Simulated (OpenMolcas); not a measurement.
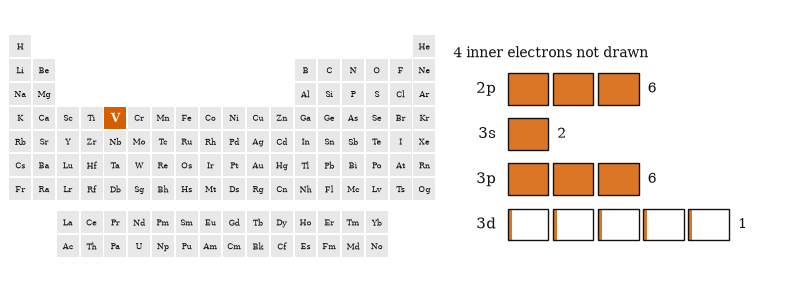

Fig. 1: Left, the place of vanadium in the periodic table; right, the outer shells of the leading configuration of the lowest level: a box for each of the 2l + 1 orbitals, shaded by the share of the shell that is filled, with the electron count at the right.

Multiconfigurational calculation, with input and output: V⁴⁺

V⁴⁺, among 6 point charges of −1 e at 1.7 Å, octahedron (Oh), whose field is part of the energies. Computed at this level: state-averaged CASSCF, active space 1 electron in the shell 3d, basis ANO-RCC-VDZP, DKH2 scalar Hamiltonian, spin-orbit coupling by RASSI with atomic mean-field integrals (OpenMolcas).

## Input file
```
&GATEWAY
Coord
1

V 0.0 0.0 0.0
Basis=ANO-RCC-VDZP
Group=XYZ
NoMove
AngMom=0.0 0.0 0.0
AMFI
XField
3 Angstrom 0
1.700000 0.000000 0.000000 -1.000000
0.000000 1.700000 0.000000 -1.000000
0.000000 0.000000 1.700000 -1.000000
&SEWARD
&RASSCF
FileOrb=start.orb
Symmetry=1
Spin=2
nActEl=1 0 0
Inactive=3 6
Ras2=5 0
CIRoot=5 5 1
SDav=5
CIMx=300
Iter=120 100
PrWF=0.3
OrbListing=Nothing
MaxOrb=0
>>> COPY $Project.JobIph JOB001
&RASSI
NrOfJobIphs=1 5
1 2 3 4 5
IphNames
JOB001
EJob
SpinOrbit
DIPRint=1.0
SOCoupling=1000.0
Subsets=2
Property=9
'ANGMOM' 1 'ANGMOM' 2 'ANGMOM' 3 'MLTPL  1' 1 'MLTPL  1' 2 'MLTPL  1' 3
'AMFI' 1 'AMFI' 2 'AMFI' 3
SOProperty=3
'ANGMOM' 1 'ANGMOM' 2 'ANGMOM' 3
```

The file start.orb holds starting orbitals from an earlier step. A driver script formed the levels outside the program, from RASSI's spin-orbit matrix and the active-space energies, averaged over the components of each term or state.

Hardware: 1 CPU thread, shared host.

Launched with:
```bash
OMP_NUM_THREADS=1 MOLCAS_MEM=1689 MOLCAS_PROJECT=a pymolcas a.inp > a.log  # once for each step of the input, in one work folder
```

## Log (extracts)
```
--- SEWARD ---
Basis set label: V.ANO-RCC...5S4P2D1F.

      Electronic valence basis set:
      ------------------
      Associated Effective Charge  23.000000 au
      Associated Actual Charge     23.000000 au
      Nuclear Model: Point charge

      Shell  nPrim  nBasis  Cartesian Spherical Contaminant
         s      21       5        X
         p      15       4        X
         d      10       2                 X
         f       6       1                 X
                  Relativistic Douglas-Kroll-Hess integrals:
                    - DKH order of Hamiltonian: 2
                    - DKH order of Properties : 0
                  Atomic mean-field integrals
--- RASSCF ---
Wave function specifications:
      -----------------------------

      Number of closed shell electrons          18
      Number of electrons in active shells       1
      Max number of holes in RAS1 space          0
      Max nr of electrons in RAS3 space          0
      Number of inactive orbitals                9
      Number of active orbitals                  5
      Number of secondary orbitals              20
      Spin quantum number                      0.5
      State symmetry                             1
Orbital specifications:
      -----------------------

      Symmetry species                           1   2
                                                ag  au
      Frozen orbitals                            0   0
      Inactive orbitals                          3   6
      Active orbitals                            5   0
      RAS1 orbitals                              0   0
      RAS2 orbitals                              5   0
      RAS3 orbitals                              0   0
      Secondary orbitals                         7  13
      Deleted orbitals                           0   0
      Number of basis functions                 15  19
      Number of CSFs                             5
      Number of root(s) required                 5
      Iter CI   SX   CI       RASSCF       Energy    max ROT     max BLB   max BLB  Level Ln srch  Step   QN
          iter iter root      energy       change     param      element    value   shift minimum  type update
 Nr of preliminary CI iterations:   1
        1   1    5    0  -951.89170201    0.00E+00  -3.25E-01*   6  12 2 -5.29E-01*  0.13   0.00    SX    NO
        2   1    5    0  -952.15614284   -2.64E-01*  1.40E-02    4  10 2  6.60E-02*  0.28   0.00    SX    NO
        3   1    4    0  -952.15812961   -1.99E-03* -5.16E-03    6   9 2  4.76E-03*  0.26   0.00    SX    NO
        4   1    4    0  -952.15816476   -3.52E-05*  6.30E-04    4  10 2  1.09E-03*  0.27   0.00    SX    NO
        5   1    3    0  -952.15816563   -8.71E-07*  9.15E-05    6   9 2  1.50E-04*  0.27   0.97    QN   YES
        6   1    3    0  -952.15816566   -2.38E-08* -3.44E-06    5   8 2  1.39E-05   0.27   1.08    QN   YES
        7   1    2    0  -952.15816566   -1.46E-10  -2.03E-07    2  11 2 -3.92E-07   0.27   1.01    QN   YES
      Convergence after  7 iterations
        8   1    2    0  -952.15816566    5.68E-13  -2.03E-07    1  10 2 -4.10E-08   0.27   1.01    QN   YES
      Natural orbitals and occupation numbers for root  1
      sym 1:  -0.000000   1.000000   0.000000   0.000000   0.000000
      Natural orbitals and occupation numbers for root  2
      sym 1:  -0.000000   0.000000   0.000000   1.000000   0.000000
      Natural orbitals and occupation numbers for root  3
      sym 1:   1.000000   0.000000  -0.000000  -0.000000   0.000000
::    RASSCF root number  1 Total energy:   -952.16629339
::    RASSCF root number  2 Total energy:   -952.16629339
::    RASSCF root number  3 Total energy:   -952.16629339
::    RASSCF root number  4 Total energy:   -952.14597406
::    RASSCF root number  5 Total energy:   -952.14597406
--- RASSI ---
SPIN-FREE ENERGIES:
  (Shifted by EMIN (a.u.) =       -952.1662933893)

 SF State       Relative EMIN(au)   Rel lowest level(eV)    D:o, cm**(-1)      L_eff

     1             0.0000000000        0.0000000000              0.0000         2.0
     2             0.0000000000        0.0000000000              0.0000         2.0
     3             0.0000000000        0.0000000000              0.0000         2.0
     4             0.0203193322        0.5529171961           4459.5779         2.0
     5             0.0203193322        0.5529171961           4459.5779         2.0
     Dipole printing threshold changed to   1.00000000E+00
Eigenvalues of complex Hamiltonian:
   -----------------------------------
  (Shifted by EMIN (a.u.) =       -952.1662933893)

 SO State       Relative EMIN(au)   Rel lowest level(eV)    D:o, cm**(-1)     J-value

     1            -0.0006198740        0.0000000000              0.0000         1.0
     2            -0.0006198740        0.0000000000              0.0000         1.0
     3            -0.0006198740        0.0000000000              0.0000         1.8
     4            -0.0006198740        0.0000000000              0.0000         1.8
     5             0.0010708434        0.0460067622            371.0696         2.0
     6             0.0010708434        0.0460067622            371.0696         2.0
     7             0.0204037845        0.5720828896           4614.1597         1.2
     8             0.0204037845        0.5720828896           4614.1597         1.2
     9             0.0204037845        0.5720828896           4614.1597         2.2
    10             0.0204037845        0.5720828896           4614.1597         2.2
Weights of the five most important spin-orbit-free states for each spin-orbit state.

 SO State  Total energy (au)           Spin-free states, spin, and weights
 -------------------------------------------------------------------------------------------------------
    1        -0.000620       3 0.5  0.6640    1 0.5  0.1660    2 0.5  0.1660    5 0.5  0.0040    4 0.5  0.0000
    2        -0.000620       3 0.5  0.6640    1 0.5  0.1660    2 0.5  0.1660    5 0.5  0.0040    4 0.5  0.0000
    3        -0.000620       2 0.5  0.4980    1 0.5  0.4980    4 0.5  0.0040    3 0.5  0.0000    5 0.5  0.0000
    4        -0.000620       2 0.5  0.4980    1 0.5  0.4980    4 0.5  0.0040    3 0.5  0.0000    5 0.5  0.0000
    5         0.001071       2 0.5  0.3333    3 0.5  0.3333    1 0.5  0.3333    5 0.5  0.0000    4 0.5  0.0000
    6         0.001071       2 0.5  0.3333    3 0.5  0.3333    1 0.5  0.3333    5 0.5  0.0000    4 0.5  0.0000
    7         0.020404       5 0.5  0.9960    3 0.5  0.0027    1 0.5  0.0007    2 0.5  0.0007    4 0.5  0.0000
    8         0.020404       5 0.5  0.9960    3 0.5  0.0027    1 0.5  0.0007    2 0.5  0.0007    4 0.5  0.0000
    9         0.020404       4 0.5  0.9960    2 0.5  0.0020    1 0.5  0.0020    3 0.5  0.0000    5 0.5  0.0000
   10         0.020404       4 0.5  0.9960    2 0.5  0.0020    1 0.5  0.0020    3 0.5  0.0000    5 0.5  0.0000
 -------------------------------------------------------------------------------------------------------
```

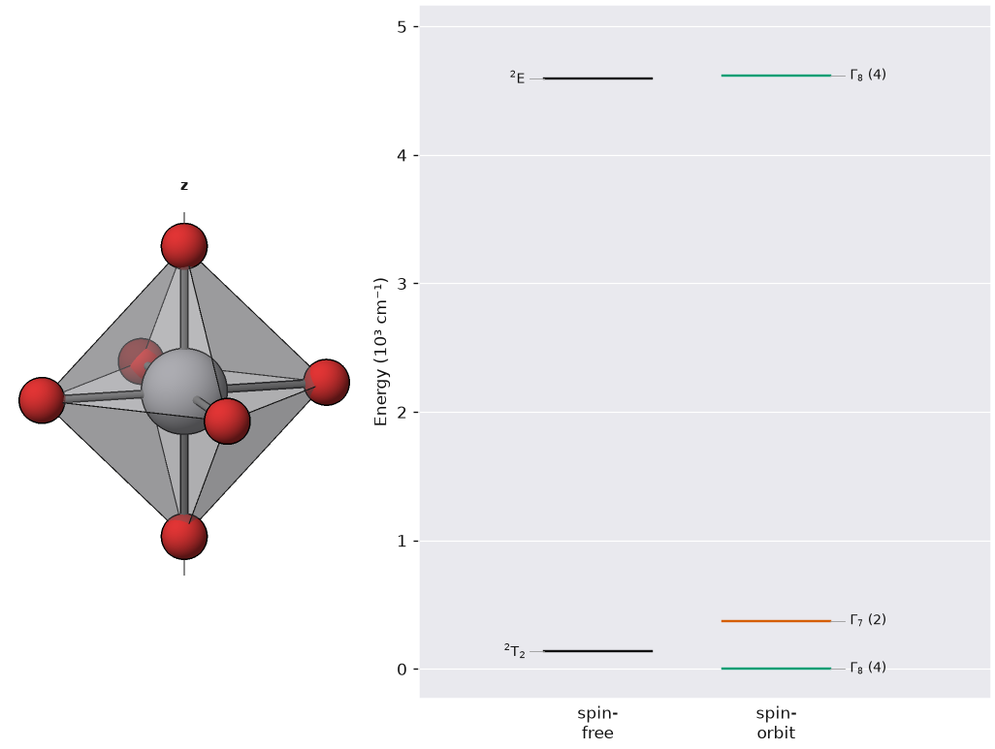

Fig. 2: V⁴⁺ (3d) among 6 point charges of −1 e at 1.7 Å, arranged as: octahedron (Oh), with its levels. Labels give the representation in O, Td, D4 or D3 as the site allows (double group for half-integer spin) where it could be assigned and, in brackets, the degeneracy; spin-free states, where drawn, share the zero of the spin-orbit levels. The ground level is Γ₈, 4-fold degenerate, 100 % from states of spin multiplicity 2. The next level lies at 371 cm⁻¹ (Γ₇). The lowest spin-free state is ²T₂, from the free-ion D term; of the same spin there follows at 4,460 cm⁻¹ (²E) above it. A ligand-field fit to the spin-free states gives |10Dq| = 4,460 cm⁻¹.

## Key numbers

```tsv
quantity	value
outcome	converged
energy of the lowest spin-free term	−952.16629 hartree
energy of the lowest spin-orbit level	−952.16691 hartree
largest spread among components of a term	0.0 cm⁻¹
wall time	1.5 s
```

## Notes

Limits: point charges lack covalency, field too small at true ligand charges.
